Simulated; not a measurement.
# Collinear magnetic orders of Cr3Se4

A self-consistent run ends on one state, which hangs on the start. Several orders of Cr3Se4 are therefore started and their energies compared.

Main program and level: unnamed code; PBEsol with U = 3.5 eV on Cr d; plane-wave spin-polarised DFT, collinear, default PAW files, self-consistent single point.

## Step 1: Starting point

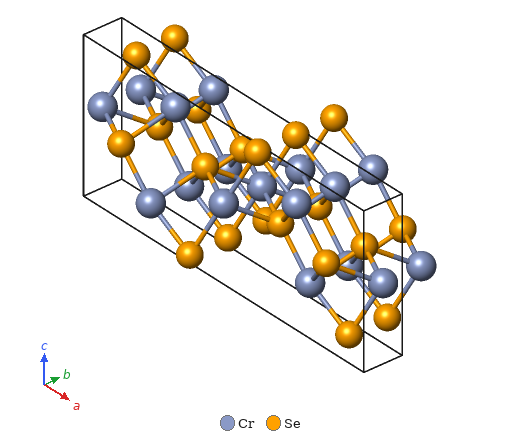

The cell as given, slightly off an axis (chromium light blue, selenium orange). 1×2×1 cells are drawn. This picture shows the conventional cell, with its axes. Some periodic images of atoms are drawn too.

## Step 2: Start 1: ferro +++

The first start has every moment pointing the same way.

input.yaml reads:

```yaml
crystal:
  lattice:
    - [6.5664144014, -1.8035, 0.0]
    - [6.5664144014, 1.8035, 0.0]
    - [-2.8376305473, 0.0, 5.623633512]
  atoms:
    - { symbol: Cr, position: [0.5, 0.5, 0.5], spin: 3.0 }
    - { symbol: Cr, position: [0.24, 0.24, 0.218], spin: 3.0 }
    - { symbol: Cr, position: [0.76, 0.76, 0.782], spin: 3.0 }
    - { symbol: Se, position: [0.866, 0.866, 0.53] }
    - { symbol: Se, position: [0.134, 0.134, 0.47] }
    - { symbol: Se, position: [0.379, 0.379, 0.05] }
    - { symbol: Se, position: [0.621, 0.621, 0.95] }
magnetization:
  spin_polarized: true
kpoints:
  mp_grid: { grid: [8, 8, 6] }
hamiltonian:
  xc: pbesol
  hubbard:
    sites: [{ species: Cr, l: d, u_eff: 3.5 }]
    projectors: ortho-atomic
scf:
  occupations: { method: fermi_dirac, width: 0.02 }
checkpoint:
  write: ground.run
  compress: false
  write_wavefunctions: false
  write_every: 100000
```

Command:

```sh
$ dft run input.yaml --threads 4 --pin off --max-ram 8192MiB --backend cpu --events-out ev --progress --plain --runs-dir out
```

Numbers of over 12 decimals in the logs are rounded to 6 here.

The log of the run:

```text
Engine: dft, aarch64-unknown-linux-gnu
Pseudopotentials: kind: paw
Pseudopotential: Cr, paw, valence charge 14, recommended cutoff 420 eV (normal), Cr.paw
Pseudopotential: Se, paw, valence charge 16, recommended cutoff 420 eV (normal), Se.paw
Functional definition: PBEsol
  exchange = pbesol_x
  correlation = pbesol_c
Crystal: 7 atoms, lattice volume = 133.196 Å³
Basis set: ecut = 420 eV, 2585 PW (Γ)
Bands: 69, of which v1, the nominal top of the filled ones, is band 53 counted from 1 (52 counted from 0)
Symmetry: 4 space group operations
Space group: C2/m (ITA 12), of the structure as read, at distance tolerance 5.1e-5 Å
Magnetic group: BNS 12.58 (UNI 65), of the structure as read, at distance tolerance 5.1e-5 Å
k-points: 114 of 384
Non-local potential: Cr, projectors of the file, l = 0: 3, l = 1: 2, l = 2: 3, l = 3: 1
Non-local potential: Se, projectors of the file, l = 0: 2, l = 1: 2, l = 2: 3, l = 3: 1
PAW form: soft (Blöchl's): semilocal exchange-correlation on the pseudo side does not see the compensation charge
PAW frozen core: Cr, regenerated for the run's functional, and the local potential with it (the file was generated under x = pbe(κ = 0.804, μ = 0.219515), c = pbe(β = 0.066725))
PAW frozen core: Se, regenerated for the run's functional, and the local potential with it (the file was generated under x = pbe(κ = 0.804, μ = 0.219515), c = pbe(β = 0.066725))
PAW one-centre angular grid: Cr, 590 points (default); XC on 64 Gauss nodes
PAW one-centre angular grid: Se, 590 points (default); XC on 64 Gauss nodes
Initial density: superposition of atomic densities (chi_scale 0.1, normalization cell, long waves kept (reshape's long-wave potential 0.05 eV rms))
Starting moments: Σ|m| = 9 μB on 3 of 7 sites
Initial wavefunctions: pseudopotential atomic-orbital guess
Functional: x = pbesol(κ = 0.804, μ = 0.123457), c = pbesol(β = 0.046)
SCF iter   1: F=—  HF=-31741.179773 eV  |F-HF|=—  |Δ(HF+E_count)|=         —  Δρ=5.58e-2 (↑5.58e-2 ↓2.64e-2)  dr2=9.40e0  dr2_m=1.15e0  M=10.058 μB ∫|m|=12.202 μB  β_m=1.00  ethr=3.10e-3  ⟨swp⟩=5.9  Hψ=52014  notcnv=0  defer=14
preconditioner: auto → Kerker (q_TF=auto, 2.626 Å⁻¹)  [metal: Δε(μ)=0.005 eV  Ē_g=8.765 eV  σ=0.020 eV  W_gap=0.07  n_scr=38 (ndim 8)  ℏωp=20.9 eV  f_vac=0.015  D(μ)=2.58/eV (n_scr^D=12)]
spin=Collinear: Kerker preconditioning applied to the charge; magnetization (m = ρ↑ − ρ↓) channel mixes plain (no charge-response kernel on spin).
SCF iter   2: F=—  HF=-31741.285813 eV  |F-HF|=—  |Δ(HF+E_count)|=   1.06e-1  Δρ=1.76e-2 (↑1.76e-2 ↓1.38e-2)  dr2=2.59e0  dr2_m=3.03e-2  M=10.000 μB ∫|m|=12.686 μB  β_m=1.00  ethr=3.10e-3  ⟨swp⟩=2.0  Hψ=23429  notcnv=0  defer=1346
SCF iter   3: F=—  HF=-31741.540032 eV  |F-HF|=—  |Δ(HF+E_count)|=   2.54e-1  Δρ=1.21e-2 (↑1.21e-2 ↓9.43e-3)  dr2=1.10e0  dr2_m=7.97e-3  M=10.000 μB ∫|m|=12.737 μB  β_m=0.30  ethr=2.44e-3  ⟨swp⟩=2.0  Hψ=16911  notcnv=0  defer=1346
SCF iter   4: F=—  HF=-31741.563650 eV  |F-HF|=—  |Δ(HF+E_count)|=   2.36e-2  Δρ=3.42e-3 (↑3.10e-3 ↓3.42e-3)  dr2=9.71e-2  dr2_m=2.71e-3  M=10.000 μB ∫|m|=12.741 μB  β_m=1.00  ethr=1.04e-3  ⟨swp⟩=2.5  Hψ=20912  notcnv=0  defer=1346
SCF iter   5: F=—  HF=-31741.697654 eV  |F-HF|=—  |Δ(HF+E_count)|=   1.34e-1  Δρ=2.69e-3 (↑2.69e-3 ↓2.57e-3)  dr2=6.75e-2  dr2_m=3.23e-4  M=10.000 μB ∫|m|=12.754 μB  β_m=0.30  ethr=9.16e-5  ⟨swp⟩=2.2  Hψ=18488  notcnv=0  defer=1358
SCF iter   6: F=—  HF=-31741.777702 eV  |F-HF|=—  |Δ(HF+E_count)|=   8.00e-2  Δρ=4.61e-3 (↑4.61e-3 ↓2.22e-3)  dr2=7.60e-2  dr2_m=2.45e-3  M=10.000 μB ∫|m|=12.829 μB  β_m=1.00  ethr=6.37e-5  ⟨swp⟩=3.0  Hψ=24087  notcnv=0  defer=1352
SCF iter   7: F=—  HF=-31741.802636 eV  |F-HF|=—  |Δ(HF+E_count)|=   2.49e-2  Δρ=1.62e-3 (↑1.34e-3 ↓1.62e-3)  dr2=1.27e-2  dr2_m=1.79e-4  M=10.000 μB ∫|m|=12.790 μB  β_m=0.30  ethr=6.37e-5  ⟨swp⟩=2.3  Hψ=17232  notcnv=0  defer=1353
SCF iter   8: F=—  HF=-31741.819985 eV  |F-HF|=—  |Δ(HF+E_count)|=   1.73e-2  Δρ=9.28e-4 (↑6.25e-4 ↓9.28e-4)  dr2=2.42e-3  dr2_m=3.09e-4  M=10.000 μB ∫|m|=12.765 μB  β_m=0.30  ethr=1.20e-5  ⟨swp⟩=2.5  Hψ=20830  notcnv=0  defer=1353
Mixer restart at iter 8: flushing history
spin-set hold released at iteration 8 (site moments contracting): the magnetisation degrees of freedom join the quasi-Newton model from the next iteration; the mixer history was flushed
SCF iter   9: F=—  HF=-31741.831955 eV  |F-HF|=—  |Δ(HF+E_count)|=   1.20e-2  Δρ=8.29e-4 (↑8.29e-4 ↓6.47e-4)  dr2=7.62e-4  dr2_m=4.82e-4  M=10.000 μB ∫|m|=12.743 μB  β_m=0.65  ethr=2.28e-6  ⟨swp⟩=2.1  Hψ=17942  notcnv=0  defer=1353
SCF iter  10: F=—  HF=-31741.848240 eV  |F-HF|=—  |Δ(HF+E_count)|=   1.63e-2  Δρ=8.16e-4 (↑8.16e-4 ↓3.35e-4)  dr2=1.23e-3  dr2_m=1.68e-4  M=10.000 μB ∫|m|=12.687 μB  β_m=0.67  ethr=7.18e-7  ⟨swp⟩=2.2  Hψ=29075  notcnv=0  defer=1351
SCF iter  11: F=—  HF=-31741.848601 eV  |F-HF|=—  |Δ(HF+E_count)|=   3.60e-4  Δρ=9.58e-4 (↑9.58e-4 ↓1.17e-4)  dr2=1.58e-3  dr2_m=2.91e-4  M=10.000 μB ∫|m|=12.667 μB  β_m=0.66  ethr=7.18e-7  ⟨swp⟩=2.0  Hψ=29169  notcnv=0  defer=1354
SCF iter  12: F=—  HF=-31741.848628 eV  |F-HF|=—  |Δ(HF+E_count)|=   2.70e-5  Δρ=2.75e-4 (↑2.75e-4 ↓1.11e-4)  dr2=1.41e-4  dr2_m=2.96e-5  M=10.000 μB ∫|m|=12.655 μB  β_m=0.66  ethr=7.18e-7  ⟨swp⟩=2.0  Hψ=22229  notcnv=0  defer=1354
SCF iter  13: F=—  HF=-31741.848671 eV  |F-HF|=—  |Δ(HF+E_count)|=   4.35e-5  Δρ=1.18e-4 (↑1.18e-4 ↓9.74e-5)  dr2=5.81e-5  dr2_m=2.14e-6  M=10.000 μB ∫|m|=12.651 μB  β_m=0.83  ethr=1.33e-7  ⟨swp⟩=2.0  Hψ=22911  notcnv=0  defer=1354
SCF iter  14: F=—  HF=-31741.848681 eV  |F-HF|=—  |Δ(HF+E_count)|=   1.04e-5  Δρ=3.82e-5 (↑3.82e-5 ↓2.35e-5)  dr2=5.81e-6  dr2_m=6.15e-7  M=10.000 μB ∫|m|=12.648 μB  β_m=0.92  ethr=5.48e-8  ⟨swp⟩=1.8  Hψ=17608  notcnv=0  defer=1354
SCF iter  15: F=—  HF=-31741.848685 eV  |F-HF|=—  |Δ(HF+E_count)|=   3.42e-6  Δρ=1.22e-5 (↑1.22e-5 ↓8.81e-6)  dr2=1.51e-6  dr2_m=2.42e-8  M=10.000 μB ∫|m|=12.647 μB  β_m=0.96  ethr=5.48e-9  ⟨swp⟩=2.0  Hψ=22056  notcnv=0  defer=1354
SCF iter  16: F=—  HF=-31741.848686 eV  |F-HF|=—  |Δ(HF+E_count)|=   6.51e-7  Δρ=1.65e-5 (↑1.65e-5 ↓4.19e-6)  dr2=7.54e-7  dr2_m=7.07e-8  M=10.000 μB ∫|m|=12.647 μB  β_m=0.81  ethr=1.43e-9  ⟨swp⟩=2.0  Hψ=25896  notcnv=0  defer=1354
SCF iter  17: F=—  HF=-31741.848685 eV  |F-HF|=—  |Δ(HF+E_count)|=   1.27e-7  Δρ=9.54e-6 (↑9.54e-6 ↓1.95e-6)  dr2=2.29e-7  dr2_m=2.36e-8  M=10.000 μB ∫|m|=12.647 μB  β_m=0.90  ethr=7.11e-10  ⟨swp⟩=2.0  Hψ=25703  notcnv=0  defer=1354
SCF iter  18: F=-31741.848685 eV  HF=-31741.848685 eV  |F-HF|=4.72e-9  |Δ(HF+E_count)|=   9.07e-9  Δρ=1.49e-6 (↑1.49e-6 ↓6.91e-7)  dr2=1.06e-8  dr2_m=5.21e-10  M=10.000 μB ∫|m|=12.647 μB  ethr=9.43e-11  ⟨swp⟩=2.0  Hψ=28736  notcnv=0
SCF 1 converged in 18 iterations: F = -31741.848685 eV  dr2 = 1.06e-8
  greatest PAW one-centre occupation: 1.000 electrons in one spin orbital (limit 2), on the Cr atom at site 2 (counted from 0), in its partial waves of l = 0
SCF converged after 18 iterations
Magnetization: 10.0000 μB (58.0000 up, 48.0000 down)
Absolute magnetization: 12.5735 μB (∫|ρ↑−ρ↓|, with the PAW one-centre terms)
Spin contamination: 0.7952 ħ² per cell (⟨S²⟩ above its minimum at these occupations)
Per-site moments (μB) at R_I (Å): [(3.469928, 1.051798), (3.269587, 1.024445), (3.269587, 1.024445), (-0.236477, 1.047495), (-0.236477, 1.047495), (-0.263305, 1.024445), (-0.263305, 1.024445)]
Free energy (F): -31741.848685 eV
Harris-Foulkes:  -31741.848685 eV  (|F-HF|=4.72e-9)
Internal energy: -31741.845483 eV  (E = F + TS)
E sigma→0 (E₀):  -31741.847084 eV
Entropy (-TS):   -0.003202 eV (-0.457 meV/atom)
Fermi energy:    11.396478 eV
--- Per-component energies (eV) ---
  E_band       = -2105.517684
  E_kinetic    = 1506.879987
  E_local      = -14156.812625  (includes V_loc(G=0)·N_el)
  E_nonlocal   = -2113.325382
  E_hartree    = 6728.766819
  E_xc         = -827.893532
  E_vxc        = -923.310345  (∫ρ·V_xc dr)
  E_hubbard    = 4.941928  (on-site DFT+U / exact-exchange correction)
  E_vhub       = -15.454157  (the Hubbard potential's part of the band-sum identity)
  E_paw        = -10985.130199  (= ΣΔE_a)
  E_vpaw       = 138.975640  (= ΣTr[D̂ρ^β])
  E_aug_tail   = -0.001299  (compensation charges beyond the density's cutoff)
  E_ewald      = -11903.784981
  E_core_change = 4.513800  (= ΣΔE_core)
  E_smearing   = -0.003202  (= −TS)
  E_closure    = -0.000000  (closes the sum)
  Σ components = -31741.848685   (vs F -31741.848685, Δ=0.00e0)
Occupation matrices written to <dir>
```

The job ended after 60 s (4 threads of Arm Neoverse V1, shared host; peak memory 1.9 GiB; 3.8 min of CPU time).

Site moment by atom:

| atom | site moment (μB) |
| --- | --- |
| Cr1 | 3.47 |
| Cr2 | 3.27 |
| Cr3 | 3.27 |
| Se4 | -0.24 |
| Se5 | -0.24 |
| Se6 | -0.26 |
| Se7 | -0.26 |

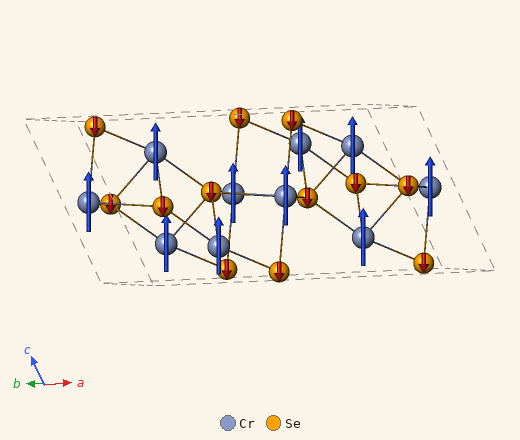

Site moment as arrows, the longest 3.47 μB. Up and down stand for the sign. Arrows give size and sign along the axis of quantisation, drawn up and down the page. Each arrow also spans its atom, so small moments look longer than they are. The two directions have two colours. Some periodic images of atoms are drawn too.

The run ends ferromagnetic, with moments up to 3.47 μB.

## Step 3: Run 2 (ferri +−−)

Now an order with opposed moments, at the same cutoff and smearing.

To compare like with like, the orbital state of the lowest run so far is carried over.

input.yaml reads:

```yaml
crystal:
  lattice:
    - [6.5664144014, -1.8035, 0.0]
    - [6.5664144014, 1.8035, 0.0]
    - [-2.8376305473, 0.0, 5.623633512]
  atoms:
    - { symbol: Cr, position: [0.5, 0.5, 0.5], spin: 3.0 }
    - { symbol: Cr, position: [0.24, 0.24, 0.218], spin: -3.0 }
    - { symbol: Cr, position: [0.76, 0.76, 0.782], spin: -3.0 }
    - { symbol: Se, position: [0.866, 0.866, 0.53] }
    - { symbol: Se, position: [0.134, 0.134, 0.47] }
    - { symbol: Se, position: [0.379, 0.379, 0.05] }
    - { symbol: Se, position: [0.621, 0.621, 0.95] }
magnetization:
  spin_polarized: true
kpoints:
  mp_grid: { grid: [8, 8, 6] }
hamiltonian:
  xc: pbesol
  hubbard:
    occupation_matrices:
      a0_more:
        matrix:
          - [0.7605, 0.0531, 0.0, 0.0057, 0.0]
          - [0.0531, 0.9646, 0.0, -0.0058, 0.0]
          - [0.0, 0.0, 0.9707, 0.0, -0.0315]
          - [0.0057, -0.0058, 0.0, 0.9872, 0.0]
          - [0.0, 0.0, -0.0315, 0.0, 0.6874]
      a0_less:
        matrix:
          - [0.1583, -0.0214, 0.0, -0.0023, 0.0]
          - [-0.0214, 0.0564, 0.0, -0.0103, 0.0]
          - [0.0, 0.0, 0.0429, 0.0, 0.0115]
          - [-0.0023, -0.0103, 0.0, 0.0483, 0.0]
          - [0.0, 0.0, 0.0115, 0.0, 0.1625]
      a1_more:
        matrix:
          - [0.9592, 0.0544, 0.0, 0.0569, 0.0]
          - [0.0544, 0.8279, 0.0, -0.1573, 0.0]
          - [0.0, 0.0, 0.7356, 0.0, 0.1346]
          - [0.0569, -0.1573, 0.0, 0.8284, 0.0]
          - [0.0, 0.0, 0.1346, 0.0, 0.9082]
      a1_less:
        matrix:
          - [0.0566, -0.0199, 0.0, -0.0233, 0.0]
          - [-0.0199, 0.1299, 0.0, 0.0717, 0.0]
          - [0.0, 0.0, 0.166, 0.0, -0.0561]
          - [-0.0233, 0.0717, 0.0, 0.1263, 0.0]
          - [0.0, 0.0, -0.0561, 0.0, 0.0821]
      a2_more:
        matrix:
          - [0.9592, 0.0544, 0.0, 0.0569, 0.0]
          - [0.0544, 0.8279, 0.0, -0.1573, 0.0]
          - [0.0, 0.0, 0.7356, 0.0, 0.1346]
          - [0.0569, -0.1573, 0.0, 0.8284, 0.0]
          - [0.0, 0.0, 0.1346, 0.0, 0.9082]
      a2_less:
        matrix:
          - [0.0566, -0.0199, 0.0, -0.0233, 0.0]
          - [-0.0199, 0.1299, 0.0, 0.0717, 0.0]
          - [0.0, 0.0, 0.166, 0.0, -0.0561]
          - [-0.0233, 0.0717, 0.0, 0.1263, 0.0]
          - [0.0, 0.0, -0.0561, 0.0, 0.0821]
    sites:
      - { site: 0, l: d, u_eff: 3.5, starting_ns: [{ spin: up, occupation_matrix: a0_more }, { spin: down, occupation_matrix: a0_less }] }
      - { site: 1, l: d, u_eff: 3.5, starting_ns: [{ spin: up, occupation_matrix: a1_less }, { spin: down, occupation_matrix: a1_more }] }
      - { site: 2, l: d, u_eff: 3.5, starting_ns: [{ spin: up, occupation_matrix: a2_less }, { spin: down, occupation_matrix: a2_more }] }
    projectors: ortho-atomic
scf:
  occupations: { method: fermi_dirac, width: 0.02 }
  lower_state_search: "off"
checkpoint:
  write: ground.run
  compress: false
  write_wavefunctions: false
  write_every: 100000
```

The log of the run:

```text
[...]
Crystal: 7 atoms, lattice volume = 133.196 Å³
Basis set: ecut = 420 eV, 2585 PW (Γ)
Bands: 69, of which v1, the nominal top of the filled ones, is band 53 counted from 1 (52 counted from 0)
Symmetry: 4 space group operations
[...]
k-points: 114 of 384
[...]
Starting moments: Σ|m| = 9 μB on 3 of 7 sites
[...]
SCF iter   1: F=—  HF=-31741.273183 eV  |F-HF|=—  |Δ(HF+E_count)|=         —  Δρ=4.12e-2 (↑3.72e-2 ↓4.12e-2)  dr2=7.47e0  dr2_m=9.51e-1  M=-2.875 μB ∫|m|=11.558 μB  β_m=1.00  ethr=3.10e-3  ⟨swp⟩=5.9  Hψ=51881  notcnv=0  defer=47
[...]
SCF iter  20: F=-31741.291704 eV  HF=-31741.291704 eV  |F-HF|=1.65e-8  |Δ(HF+E_count)|=   1.95e-7  Δρ=2.10e-6 (↑2.10e-6 ↓1.56e-6)  dr2=1.73e-8  dr2_m=1.69e-9  M=-2.815 μB ∫|m|=11.735 μB  ethr=9.43e-11  ⟨swp⟩=3.0  Hψ=36819  notcnv=0
SCF 1 converged in 20 iterations: F = -31741.291704 eV  dr2 = 1.73e-8
[...]
SCF converged after 20 iterations
Magnetization: -2.8155 μB (51.5923 up, 54.4077 down)
Absolute magnetization: 11.7198 μB (∫|ρ↑−ρ↓|, with the PAW one-centre terms)
[...]
Per-site moments (μB) at R_I (Å): [(3.376128, 1.051798), (-3.178011, 1.024445), (-3.178011, 1.024445), (0.047567, 1.047495), (0.047567, 1.047495), (0.146793, 1.024445), (0.146793, 1.024445)]
Free energy (F): -31741.291704 eV
[...]
Internal energy: -31741.286907 eV  (E = F + TS)
E sigma→0 (E₀):  -31741.289305 eV
Entropy (-TS):   -0.004797 eV (-0.685 meV/atom)
Fermi energy:    11.501552 eV
[...]
--- Specified on-site occupations, and those of the state reported ---
  electrons in the specified blocks: 14.4792 specified, 14.4174 found
  site 0 (l=d) ↑: largest change of an orbital's occupation 0.2255; electrons 4.3704 specified, 4.2871 found; spectral distance 0.1718
  site 2 (l=d) ↓: largest change of an orbital's occupation 0.0757; electrons 4.2593 specified, 4.1887 found; spectral distance 0.0678
[...]
Occupation matrices written to <dir>
```

The job ended after 63 s (4 threads; peak memory 1.9 GiB; 4 min of CPU time).

Site moment by atom:

```
atom  site moment (μB)
 Cr1              3.38
 Cr2             -3.18
 Cr3             -3.18
 Se4              0.05
 Se5              0.05
 Se6              0.15
 Se7              0.15
```

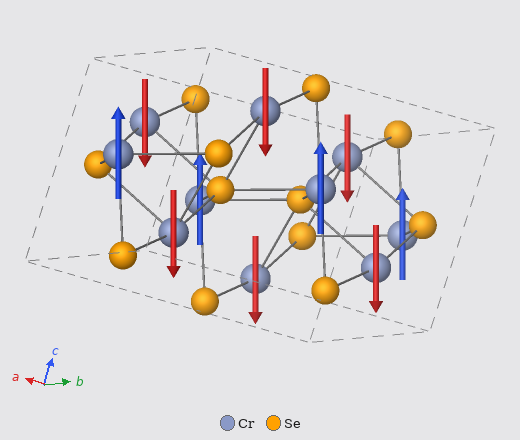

Site moment as arrows, the longest 3.38 μB. Up and down stand for the sign. Arrows give size and sign along the axis of quantisation, drawn up and down the page. The two directions have two colours. Some periodic images of atoms are drawn too.

The run ends ferrimagnetic, with moments up to 3.38 μB, 79.6 meV an atom above the first run in free energy.

[end of part 1 of 2]

[Logs and program files are shortened in this print: banners, set-up blocks, solver, clock and traceback lines can be left out without a mark of their own.]

[Logs are printed without paths, hosts, clocks, repeated set-up lines and the standing remarks that a program may print on its own settings, such as how far it seeks lower states.]

[Hosts, paths, dates, database ids (printed as entryN), source tags and the programs' standing remarks are cut or masked in the printed files.]

[Where a cell is said to come from a database of computed structures, the database is the Materials Project.]
